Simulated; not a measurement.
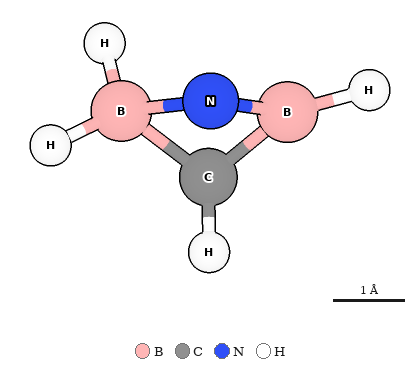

The structure (ball-and-stick view, seen at a tilt).

Single-point calculation, with input and output: CH₄B₂N (charge −1)

The run: single-point calculation of CH₄B₂N, charge −1. Method and program: RKS PBE0-D4/def2-TZVPPD.

The geometry comes from this level: PBE0-D4/def2-TZVPD.

**What the program printed**
```
Functional definition: PBE0
  name "PBE0"
  cite "Adamo & Barone, J. Chem. Phys. 110, 6158 (1999) doi:10.1063/1.478522"
  cite "Perdew, Burke & Ernzerhof, Phys. Rev. Lett. 77, 3865 (1996) doi:10.1103/PhysRevLett.77.3865"
  parent pbe
  parameter a = 0.25
  parameter kappa = 0.804
  parameter beta = 0.06672455060314922
  exchange = (1 - a)*pbe_x(kappa = kappa, mu = beta*pi^2/3) + a*exact_x
  correlation = pbe_c(beta = beta)
919 factors; their error is unknown
mean field evaluation 1: about -3938.4910 eV, gradient 2.8e1 eV
mean field evaluation 2: about -3936.7424 eV, gradient 3.9e1 eV
mean field evaluation 4: about -3940.6628 eV, gradient 4.4e0 eV
mean field evaluation 8: about -3940.7043 eV, gradient 1.6e-2 eV
mean field evaluation 16: about -3940.6997 eV, gradient 4.4e-5 eV
mean field -3940.69970092 eV, -144.8180429064 hartree, gradient 4.4e-5 eV, S^2 0.000000; 0 other end points of the search recorded, 0 dependent functions left out
reference -3940.69974257 eV, -144.8180444371 hartree; 14, 14 occupied and 202, 202 virtual orbitals, 919 factors
Total energy: -3940.82673056 eV, -144.8227111599 hartree
```

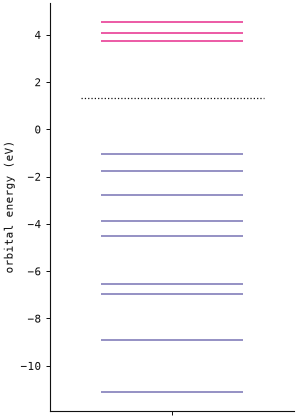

Orbital energies near the frontier; the dotted line parts filled from empty levels, and levels within 0.02 eV of each other stand side by side. Highest filled −1.03 eV, lowest empty 3.71 eV, 4.74 eV apart.

This output came from the following input.

**Input**
```yaml
crystal:
  periodic: [false, false, false]
  atoms:
    - {symbol: B, position_ang: [-0.246906, 1.171223, -0.463411]}
    - {symbol: C, position_ang: [0.327466, 0.472370, 0.837998]}
    - {symbol: B, position_ang: [0.233638, -0.966789, 0.386392]}
    - {symbol: N, position_ang: [0.557558, -0.159658, -0.687008]}
    - {symbol: H, position_ang: [-1.448135, 1.108208, -0.685799]}
    - {symbol: H, position_ang: [0.282948, 2.199437, -0.878113]}
    - {symbol: H, position_ang: [1.240072, 0.840410, 1.326465]}
    - {symbol: H, position_ang: [0.201897, -2.135589, 0.653346]}
basis:
  gaussian: {orbitals: "def2-TZVPPD.json"}
total_charge: -1
hamiltonian: {xc: pbe0, dispersion: d4}
output: {orbitals: {seedname: orbitals}}
```

Command:
```bash
dft run in.yaml --threads 2 --pin off --events-out ev --progress --plain --max-ram 4352MiB
```

**Results in brief**

```tsv
quantity	value
outcome	converged
total energy	−3940.8267 eV
mean-field energy	−3940.6997 eV
dispersion energy	−0.1270 eV
SCF solution under orbital rotations	stable
HOMO	−1.03 eV
LUMO	3.71 eV
hardware	2 threads of Arm Neoverse V2, 23 GiB of memory available, shared host
wall time	3.4 s (CPU time 6.5 s)
peak memory	0.41 GiB
```
